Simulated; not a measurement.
# NaCaLaF6 (P3): does an extra hole trap on F, part 3 of 4

Aim: add one hole to a supercell of NaCaLaF6 (P3) and see whether it traps on one F atom or spreads out.

DFT PBE+U (U_eff = 7 eV on F 2p), scalar-relativistic, plane waves, PAW. Earlier steps stand in the parts before.

## Step 7: Started evenly, relaxed within the symmetry

The input, input.yaml:

```yaml
crystal:
  lattice:
    - [3.0869045052, -5.346675441, -3.8485535242]
    - [-6.1738090103, 0.0, -3.8485535242]
    - [3.0869045052, 5.346675441, -3.8485535242]
  atoms:
    - { symbol: Ca, position: [0.2471985284, 0.5805318617, 0.913865195] }
    - { symbol: Ca, position: [0.913865195, 0.2471985284, 0.5805318617] }
    - { symbol: Ca, position: [0.5805318617, 0.913865195, 0.2471985284] }
    - { symbol: F, position: [0.0110534331, 0.3097917915, 0.9254358263], spin: 0.056 }
    - { symbol: F, position: [0.6777200998, 0.9764584582, 0.5921024929], spin: 0.056 }
    - { symbol: F, position: [0.3443867665, 0.6431251248, 0.2587691596], spin: 0.056 }
    - { symbol: F, position: [0.2587691596, 0.3443867665, 0.6431251248], spin: 0.056 }
    - { symbol: F, position: [0.9254358263, 0.0110534331, 0.3097917915], spin: 0.056 }
    - { symbol: F, position: [0.5921024929, 0.6777200998, 0.9764584582], spin: 0.056 }
    - { symbol: F, position: [0.9764584582, 0.5921024929, 0.6777200998], spin: 0.056 }
    - { symbol: F, position: [0.6431251248, 0.2587691596, 0.3443867665], spin: 0.056 }
    - { symbol: F, position: [0.3097917915, 0.9254358263, 0.0110534331], spin: 0.056 }
    - { symbol: F, position: [0.6662146417, 0.3503554001, 0.7432739899], spin: 0.056 }
    - { symbol: F, position: [0.3328813084, 0.0170220668, 0.4099406566], spin: 0.056 }
    - { symbol: F, position: [0.9995479751, 0.6836887335, 0.0766073232], spin: 0.056 }
    - { symbol: F, position: [0.4099406566, 0.3328813084, 0.0170220668], spin: 0.056 }
    - { symbol: F, position: [0.0766073232, 0.9995479751, 0.6836887335], spin: 0.056 }
    - { symbol: F, position: [0.7432739899, 0.6662146417, 0.3503554001], spin: 0.056 }
    - { symbol: F, position: [0.6836887335, 0.0766073232, 0.9995479751], spin: 0.056 }
    - { symbol: F, position: [0.3503554001, 0.7432739899, 0.6662146417], spin: 0.056 }
    - { symbol: F, position: [0.0170220668, 0.4099406566, 0.3328813084], spin: 0.056 }
    - { symbol: La, position: [0.4207515082, 0.0874181749, 0.7540848416] }
    - { symbol: La, position: [0.0874181749, 0.7540848416, 0.4207515082] }
    - { symbol: La, position: [0.7540848416, 0.4207515082, 0.0874181749] }
    - { symbol: Na, position: [0.9925918807, 0.9925918807, 0.9925918807] }
    - { symbol: Na, position: [0.6592585474, 0.6592585474, 0.6592585474] }
    - { symbol: Na, position: [0.3259252141, 0.3259252141, 0.3259252141] }
  host:
    lattice:
      - [6.1738090103, 0.0, 0.0]
      - [-3.0869045052, 5.346675441, 0.0]
      - [0.0, 0.0, 3.8485535242]
    atoms:
      - { symbol: Ca, position: [0.3333333333, 0.6666666667, 0.2584044149] }
      - { symbol: F, position: [0.6156440348, 0.9143823931, 0.7537189491] }
      - { symbol: F, position: [0.2987383584, 0.3843559652, 0.7537189491] }
      - { symbol: F, position: [0.0856176069, 0.7012616416, 0.7537189491] }
      - { symbol: F, position: [0.3929185898, 0.0770593482, 0.2401559682] }
      - { symbol: F, position: [0.6841407584, 0.6070814102, 0.2401559682] }
      - { symbol: F, position: [0.9229406518, 0.3158592416, 0.2401559682] }
      - { symbol: La, position: [0.6666666667, 0.3333333333, 0.7377454753] }
      - { symbol: Na, position: [0.0, 0.0, 0.0222243578] }
total_charge: 1
basis:
  ecutwfc: 420
  xc_grid: 2
kpoints:
  mp_grid: { grid: [2, 2, 2], shift: [0.0, 0.0, 0.0] }
hamiltonian:
  xc: pbe
  hubbard: { sites: [{ species: F, l: p, u_eff: 7.0 }] }
scf:
  occupations: { method: gaussian, width: 0.02 }
  lower_state_search: "off"
output:
  forces: true
  stress: false
  eigenvalues: true
  populations: true
  charged_corrections:
    defect_position: [0.01105343, 0.30979179, 0.92543583]
    epsilon: [[9.8774, 0.0, 0.0], [0.0, 9.8774, 0.0], [0.0, 0.0, 19.2756]]
  write_density: true
  write_potential: true
  elf: true
  volumetric_format: npy
magnetization:
  spin_polarized: true
relax:
  adjacent_minimum: "off"
  f_tol: 0.03
  max_steps: 20
```

Run with:

```bash
dft run input.yaml --threads 8 --pin off --max-ram 14336MiB --backend cpu --events-out ev --progress --plain --runs-dir out
```

Log, cut to the lines that bear on the results:

```text
Warning: RAYON_NUM_THREADS=8 ignored (pool sized by the plan → 8); use --threads N
Ca: projections on atomic orbitals take those of the free atom [Ne] 3s2 3p6 4s2, of charge +0.00 (hamiltonian.pseudopotentials.projection_atoms); the dataset's partial waves leave at most 2.9e-7 of an orbital's norm unspanned inside its sphere
[...]
SCF iter  22: F=-43246.821275 eV  HF=-43246.821275 eV  |F-HF|=3.08e-7  |Δ(HF+E_count)|=   6.33e-7  Δρ=1.02e-5 (↑5.96e-6 ↓1.02e-5)  dr2=5.62e-7  dr2_m=2.98e-8  M=1.000 μB ∫|m|=1.102 μB  ethr=8.22e-10  ⟨swp⟩=6.1  Hψ=7069  notcnv=0
[...]
relax step   1: F+E_penalty+E_count = -43246.82127483 eV  Δ(F+E_penalty+E_count) = +0.000e0 eV  max|allowed force component| = 1.254e-1 eV/Å  Δτ_max = 0.0000 Å  (22 SCF iters, dr2 threshold 2.25e-5 eV, accepted)
[...]
```

## Step 8: The output, continued: charge +1, started evenly, atoms relaxed within the symmetry

The log, continued, cut to the lines that bear on the results:

```text
Starting moments: Σ|m| = 1.008 μB on 18 of 27 sites; this step starts from the density that it was given
[...]
SCF iter   1: F=—  HF=-43246.835545 eV  |F-HF|=—  |Δ(HF+E_count)|=         —  Δρ=1.82e-3 (↑1.06e-3 ↓1.82e-3)  dr2=9.31e-3  dr2_m=1.83e-3  M=1.000 μB ∫|m|=1.103 μB  β_m=0.30  ethr=4.20e-6  ⟨swp⟩=2.0  Hψ=2941  notcnv=0  defer=56
[...]
--- Forces (eV/Å), atoms counted from 1 ---
  atom   1  Ca     0.00000000     0.00000000    -0.00683060
  atom   2  Ca     0.00000000     0.00000000    -0.00683060
  atom   3  Ca     0.00000000     0.00000000    -0.00683060
  atom   4  F     -0.00706025    -0.00900465    -0.00288325
  atom   5  F     -0.00706025    -0.00900465    -0.00288325
  atom   6  F     -0.00706025    -0.00900465    -0.00288325
  atom   7  F     -0.00426813     0.01061668    -0.00288325
  atom   8  F     -0.00426813     0.01061668    -0.00288325
[...]
```

## Step 9: The log goes on: charge +1, started evenly, atoms relaxed within the symmetry

The log, continued, cut to the lines that bear on the results:

```text
[...]
--- Charged-cell corrections in eV (Makov–Payne, q = +1.000 e, ε = [9.877, 9.877, 19.276]) ---
  F (periodic)     = -43246.843215  (uncorrected; the corrections below are reported, never added to it)
[...]
  F Makov-Payne    = -43246.612075  (F + E_corr1; no measured alignment; for a localised charge, not one spread in a band: unchecked)
[...]
    14      F      7.6011     0.0180
    15      F      7.6011     0.0180
    16      F      7.6011     0.0180
    17      F      7.6011     0.0180
    18      F      7.6011     0.0180
    19      F      7.6011     0.0180
    20      F      7.6011     0.0180
    21     La      9.3878    -0.0071
    22     La      9.3878    -0.0071
    23     La      9.3878    -0.0071
    24     Na      8.1754    -0.0017
    25     Na      8.1754    -0.0017
    26     Na      8.1754    -0.0017
  spilling = 0.003542 (of n_electrons = 215.000000)
```

Run time: 37 s. Hardware: 8 threads of Arm Neoverse V1, shared host; peak memory 2 GiB.

Step by step:

| step | energy from step 1 (eV/cell) | largest force component (eV/Å) |
| --- | --- | --- |
| 1 | 0.0000 | 0.1254 |
| 2 | -0.0133 | 0.0609 |
| 3 | -0.0186 | 0.0457 |
| 4 | -0.0219 | 0.0204 |

Step 1 is the start.

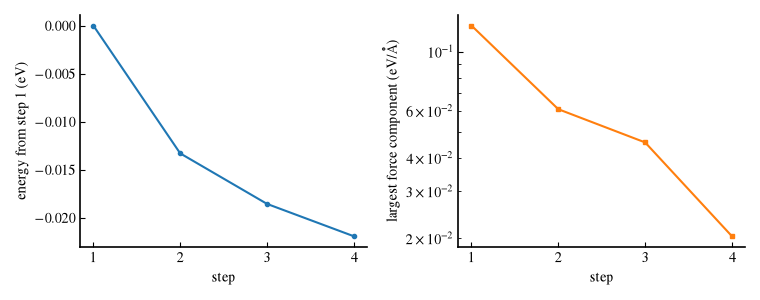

How energy and force went from step to step.

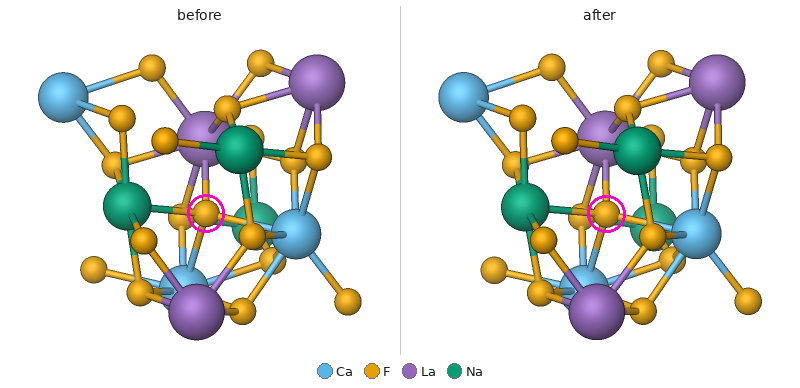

The structure before (left) and after (right), drawn at the same scale. Each atom of the cell is drawn once, at one copy chosen for all pictures, so bonds across the cell's faces may be missing.

The largest move, 0.07 Å, is shared by several atoms, Na27 among them.

Result: free energy -43246.843 eV, no gap on the mesh, cell moment 1.00 μB.

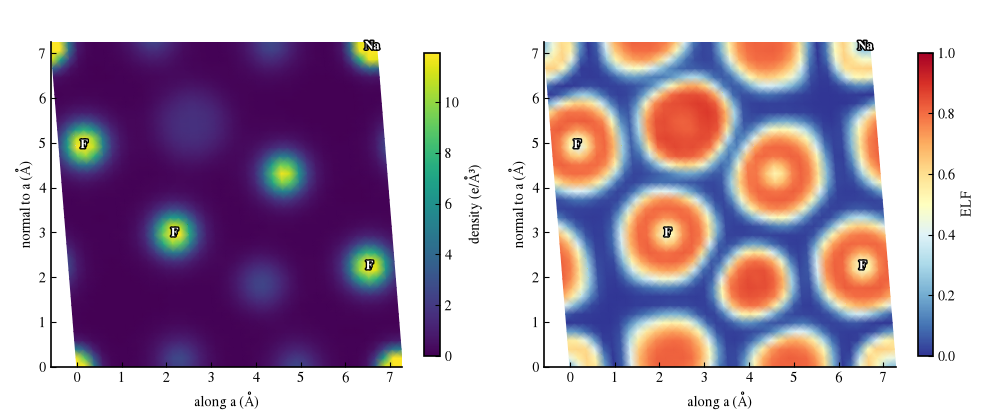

Density (left) and ELF (right) in a lattice plane of the grid's cell (edges 7.28 and 7.28 Å, at 0.001 of the third edge), which holds F and Na. Only atoms in the plane are labelled; the density scale stops at 11.94 e/Å³. Both are smooth fields of the valence electrons: close to the nuclei they are not physical.

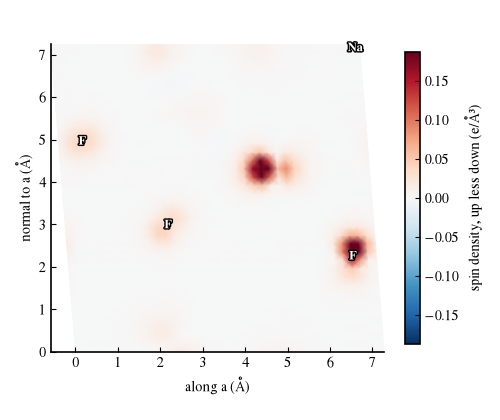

Spin density in a lattice plane of the grid's cell (edges 7.28 and 7.28 Å, at 0.001 of the third edge), which holds F and Na.

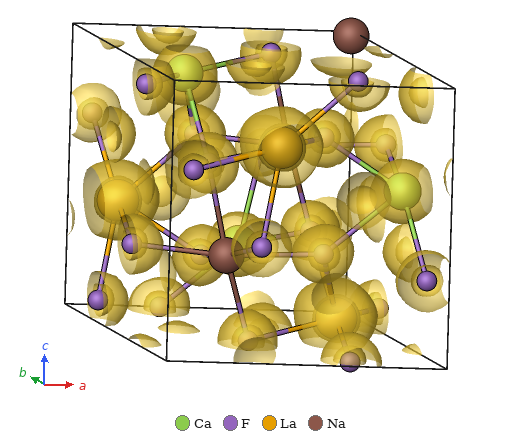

Surface of ELF = 0.77, drawn in one cell.

Outside the cores ELF peaks at 0.83 in the shell around F, 0.6 Å from F.

(Continued in part 4 of 4.)
